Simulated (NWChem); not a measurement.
**CH2Cl2 (dichloromethane) at PBE0/aug-cc-pVDZ**

What is the vertical ionisation energy of CH2Cl2 (dichloromethane) at PBE0/aug-cc-pVDZ? 

The results are computed with NWChem 7.3.0.

**Measured values to compare with.**

NIST CCCBDB quotes, for the gas: dipole moment 1.6 D.

The runs below are set against these values where they give the same quantity.

### 1 Starting point

CH2Cl2: 5 atoms, total charge 0, spin state singlet. SMILES: `ClCCl`. Geometry: relaxed at PBE0-D4/def2-TZVP.

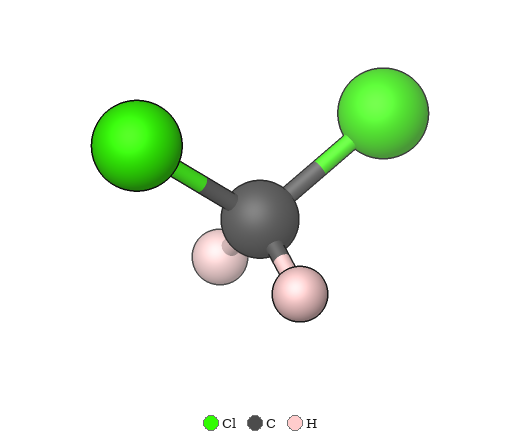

Viewed from a chosen angle; chlorine green, carbon dark grey, hydrogen pink.

### 2 Energy and gradient at PBE0/aug-cc-pVDZ

The input, ch2cl2.nw:

```
start ch2cl2
memory total 2200 mb

geometry units angstrom noautosym nocenter noautoz
   Cl       1.630750      -0.338670       0.265360
   C       -0.101090      -0.082670       0.062890
   Cl      -0.474220       1.284450      -0.984760
   H       -0.525010      -0.976700      -0.384090
   H       -0.530410       0.113600       1.040610
end

basis spherical bse
   * library aug-cc-pVDZ
end

dft
   xc pbe0
   grid fine
   convergence energy 1e-08
   iterations 100
   mulliken
   print medium
end

task dft gradient
```

On the command line:

```bash
$ nwchem ch2cl2.nw > ch2cl2.out
```

Output:

```text
[...]
          Wavefunction type:  closed shell.
          No. of atoms     :     5
          No. of electrons :    42
[...]
          Charge           :     0
          Spin multiplicity:     1
[...]
          AO basis - number of functions:    95
[...]
              XC Information
              --------------
                         PBE0 Method XC Functional
                     Hartree-Fock (Exact) Exchange  0.250
          PerdewBurkeErnzerhof Exchange Functional  0.750
            Perdew 1991 LDA Correlation Functional  1.000 local
           PerdewBurkeErnz. Correlation Functional  1.000 non-local
[...]
 d= 0,ls=0.0,diis     1   -959.3072553065 -1.09D+03  1.29D-02  5.33D-01     5.4
[...]
 d= 0,ls=0.0,diis     8   -959.3714444863 -2.56D-09  2.86D-07  6.80D-10    31.4
         Total DFT energy =     -959.371444486297
      One electron energy =    -1591.333320901461
           Coulomb energy =      559.436561340352
    Exchange-Corr. energy =      -62.314906534437
 Nuclear repulsion energy =      134.840221609248
[...]
      Total Density - Mulliken Population Analysis
     ---------------------------------------------
    Atom       Charge   Shell Charges
 -----------   ------   -------------------------------------------------------
    1 Cl  17    17.01   2.00  2.04  0.94  1.00  0.02  6.00  3.08  1.83  0.05  0.04  0.01
    2 C    6     6.19   2.02  0.67  0.56  0.10  1.99  0.72  0.00  0.09  0.03
    3 Cl  17    17.01   2.00  2.04  0.94  1.00  0.02  6.00  3.08  1.83  0.05  0.04  0.01
    4 H    1     0.90   0.75  0.17 -0.00  0.03 -0.06
    5 H    1     0.90   0.75  0.17 -0.00  0.03 -0.06
[...]
  wavefunction    = closed shell
                         DFT ENERGY GRADIENTS
    atom               coordinates                        gradient
                 x          y          z           x          y          z
   1 Cl      3.081671  -0.639994   0.501458   -0.005407   0.000731  -0.000581
   2 C      -0.191032  -0.156224   0.118845    0.001043   0.000855  -0.000644
   3 Cl     -0.896146   2.427259  -1.860927    0.001079  -0.004269   0.003271
   4 H      -0.992125  -1.845695  -0.725825    0.001628   0.003967   0.002409
   5 H      -1.002330   0.214673   1.966468    0.001656  -0.001284  -0.004455
[...]
```

Run time: 46 s. Hardware: 1 thread of Intel Xeon at 2.60GHz (Ice Lake), shared host; peak memory 0.12 GiB.

### 3 The doublet cation: a single-point energy at UPBE0/aug-cc-pVDZ

The input, m1.nw:

```
start m1
title "CH2Cl2 PBE0"
memory stack 880 mb heap 220 mb global 1100 mb
charge 1
geometry noautosym nocenter noautoz
  Cl       1.630750      -0.338670       0.265360
  C       -0.101090      -0.082670       0.062890
  Cl      -0.474220       1.284450      -0.984760
  H       -0.525010      -0.976700      -0.384090
  H       -0.530410       0.113600       1.040610
end
basis spherical bse
  * library aug-cc-pVDZ
end
dft
  xc pbe0
  mult 2
  grid fine
  convergence energy 1e-08
  iterations 100
  mulliken
end
task dft energy
```

On the command line:

```bash
$ nwchem m1.nw > m1.out
```

Output:

```text
[...]
          Wavefunction type:  spin polarized.
          No. of atoms     :     5
          No. of electrons :    41
[...]
          Charge           :     1
          Spin multiplicity:     2
[...]
          AO basis - number of functions:    95
[...]
              XC Information
              --------------
                         PBE0 Method XC Functional
                     Hartree-Fock (Exact) Exchange  0.250
          PerdewBurkeErnzerhof Exchange Functional  0.750
            Perdew 1991 LDA Correlation Functional  1.000 local
           PerdewBurkeErnz. Correlation Functional  1.000 non-local
[...]
 d= 0,ls=0.0,diis     1   -958.7841213934 -1.09D+03  1.02D-02  3.96D-01     6.1
[...]
 d= 0,ls=0.0,diis    12   -958.9628951978 -1.21D-09  1.35D-07  1.64D-10    55.0
[...]
         Total DFT energy =     -958.962895197826
      One electron energy =    -1579.869823851928
           Coulomb energy =      548.009473193627
    Exchange-Corr. energy =      -61.942766148774
 Nuclear repulsion energy =      134.840221609248
[...]
      Total Density - Mulliken Population Analysis
     ---------------------------------------------
    Atom       Charge   Shell Charges
 -----------   ------   -------------------------------------------------------
    1 Cl  17    16.60   2.00  2.04  0.97  1.01 -0.02  6.00  3.00  1.56 -0.01  0.04  0.01
    2 C    6     6.26   2.02  0.68  0.59  0.12  1.98  0.76  0.01  0.09  0.01
    3 Cl  17    16.60   2.00  2.04  0.97  1.01 -0.02  6.00  3.00  1.56 -0.01  0.04  0.01
    4 H    1     0.77   0.70  0.09 -0.00  0.03 -0.05
    5 H    1     0.77   0.70  0.09 -0.00  0.03 -0.05
[...]
      <S2> =      0.7527 (Exact =     0.7500)
[...]
```

It took 56 s on 1 thread of Intel Xeon at 2.60GHz (Ice Lake), shared host; peak memory 0.11 GiB.

### 4 Results

Level: PBE0/aug-cc-pVDZ.

```
                                          quantity          value
                      singlet CH2Cl2: total energy  -959.37144 Eh
                     singlet CH2Cl2: dipole moment         1.68 D
                       singlet CH2Cl2: HOMO energy       -8.76 eV
                       singlet CH2Cl2: LUMO energy       -0.42 eV
                     singlet CH2Cl2: HOMO–LUMO gap        8.33 eV
          singlet CH2Cl2: largest force on an atom     0.282 eV/Å
                      doublet cation: total energy  -958.96290 Eh
doublet cation: HOMO energy (highest over α and β)      -15.50 eV
 doublet cation: LUMO energy (lowest over α and β)      -13.51 eV
                              doublet cation: ⟨S²⟩          0.753
vertical ionisation energy (to the doublet cation)      11.117 eV
```

The vertical ionisation energy comes to 11.12 eV (1073 kJ/mol). The largest force (singlet CH2Cl2) is 0.28 eV/Å: the shape isn't a stationary point for this species at this level. −ε(HOMO) before ionisation, 8.76 eV, is 2.36 eV below this ionisation energy. Mulliken charges (singlet CH2Cl2) run from -0.19 on C2 to +0.10 on H4; in a basis this large or diffuse they mean little. At PBE0/aug-cc-pVDZ: Experiment gives 1.60 D for the dipole moment (NIST CCCBDB), so the computed value is 0.08 D (5 %) too high. Mulliken charges (doublet cation) run from -0.26 on C2 to +0.40 on Cl1; in a basis this large or diffuse they mean little.
